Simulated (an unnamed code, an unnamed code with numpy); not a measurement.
## Ac2O3: pressure against V/V0, fitted and tested on a withheld row

The database entry behind the starting cell is an old determination (1949), so it need not match the best structure at ambient conditions.

System: Ac2O3, 2 Ac and 3 O in the cell, space group P-3m1. Cell as run: a = 4.080, b = 4.080, c = 6.300 Å, angles 90.0, 90.0, 120.0°, 5 atoms. From the study “Ac2O3: band edges against volume”.

Method: DFT PBEsol, scalar-relativistic, plane waves, PAW (unnamed code). Settings shared by all rows: cutoff 590 eV, 6×6×4 k-mesh, Gaussian occupations. A parabola through the 4 points from -4.2 to 3.4 GPa with the conduction minimum at Γ gives a gap of 3.52 eV and a slope of 46 meV/GPa at zero pressure. Semilocal functionals usually give gaps that are too small, and light masses that are too light along with them. Spin–orbit coupling is left out, which can shift and split bands of the heavier elements.

The table, with one value held back:

```tsv
V/V0	pressure (GPa)
0.95	3.41
0.975	0.58
1	?
1.025	-4.20
1.05	-6.20
```

What pressure should the row at V/V0 = 1 hold? Fit a suitable law to the other rows.

**Law.** The bulk modulus is B = −dP/d ln V, and it changes with volume, so the pressure is fitted as a parabola in u = ln(V/1). In symbols, P = c0 + c1 u + c2 u², with pressure in GPa.

**Fit.** Least squares on 4 rows gives c0 = -1.9481, c1 = -95.5638 and c2 = 173.041.

```tsv
V/V0	u	computed	fit	computed − fit
0.95	-0.051293	3.41	3.409	0.001
0.975	-0.025318	0.58	0.582	-0.002
1.025	0.024693	-4.20	-4.202	0.002
1.05	0.04879	-6.20	-6.199	-0.001
```

At V = 1, where u = 0, the slope gives B = −dP/d ln V = 95.6 GPa. The fit crosses zero pressure at u = -0.0197, V = 0.9805.

**Prediction.** At V/V0 = 1, u = 0, so the law predicts -1.948 GPa. The computed value is -1.98 GPa, 0.032 below the prediction (1.6 % of it). The row lies between fitted rows, so this is an interpolation.

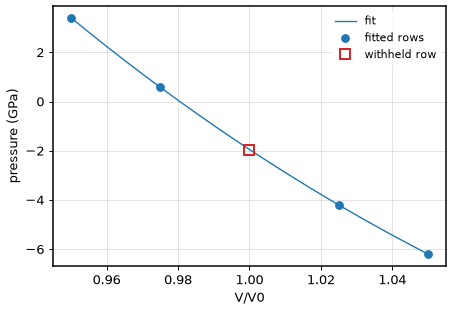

The rows, the fitted law and the withheld row.

Wall times in the study that this comes from, which may hold more runs than are used here (unnamed code, PBEsol, Ac2O3, 5 atoms, k-mesh 6×6×4, cutoff 590 eV), all on 4 threads of Arm Neoverse V1, shared host:

| run | dense mesh | runs | wall time |
| --- | --- | --- | --- |
| SCF | – | 1 | 3.1 s |
| relaxation of atoms | – | 1 | 17 s |
| SCF, dense-mesh levels and bands, from a saved state | 12×12×6 | 5 | 12 to 13 s each |
| SCF and states at listed k-points, from a saved state | – | 14 | 3.6 to 24 s each |
| cell relaxation | – | 4 | 19 to 23 s each |

Each time is that of one step. Some steps read the files of earlier runs, which need not all be listed here.

[Launcher and loader lines and one remark on files are left out of these logs.]

[Logs are printed without paths, hosts, clocks, repeated set-up lines and the standing remarks that a program may print on its own settings, such as how far it seeks lower states.]

[Hosts, paths, dates, database ids (printed as entryN), source tags and the programs' standing remarks are cut or masked in the printed files.]
